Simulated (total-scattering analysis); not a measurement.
# Liquid tetrahydrofuran: structure factor

702 atoms of liquid tetrahydrofuran at 380 K were simulated by classical molecular dynamics, MMFF94 bonds, angles, torsions, charges and radii (Halgren, J. Comput. Chem. 17, 490 (1996)) in harmonic and 12-6 forms. The density is 0.89 g/cm³, the mean pressure 0.1 GPa at fixed volume. All curves are averages over 8.4 ps.

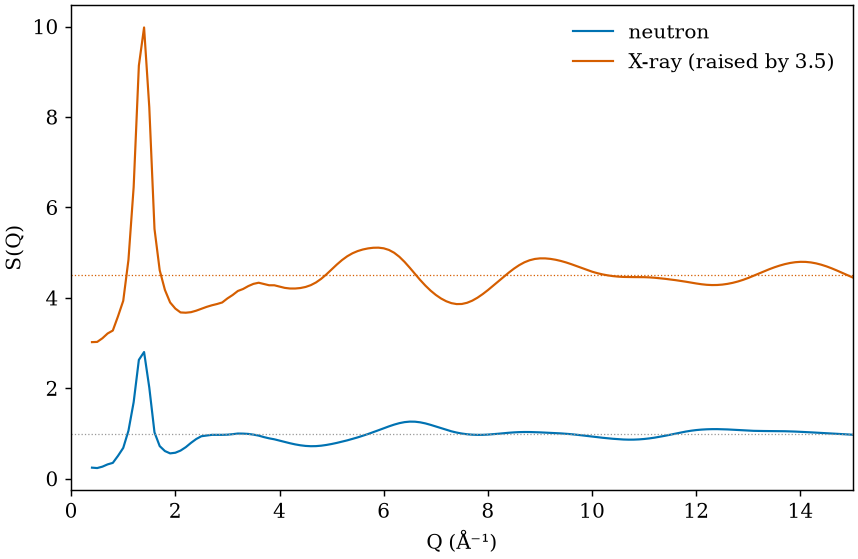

The X-ray curve is highest at Q = 1.37 Å⁻¹ (S ≈ 6.6), the neutron curve at 1.36 Å⁻¹ (S ≈ 2.9). The two differ because they weigh the pairs of atoms differently: C–C counts for 36 % with X-rays (at Q = 0, by the numbers of electrons) and 10 % with neutrons, H–H for 4 % and 39 %. For neutrons all hydrogen is taken as deuterium. A peak at 1.37 Å⁻¹, the first clear one of the X-ray curve, means a repeat length of 2π/1.37 = 4.59 Å. S(Q) may fall below zero in this (Faber–Ziman) form, because a smooth part from the difference between the atoms, ⟨f²⟩ − ⟨f⟩², is taken off first.

The run (LAMMPS, dynamics of 48300 steps in all, H8C4O, 702 atoms) took 2.3 min on 1 thread of Arm Neoverse V1, shared host.

[The MMFF94 radii named for the starting cell were scaled by 0.96; in molecules described by MMFF94, hydrogen bound to N, O or S took a small fixed 12-6 site in their place.]
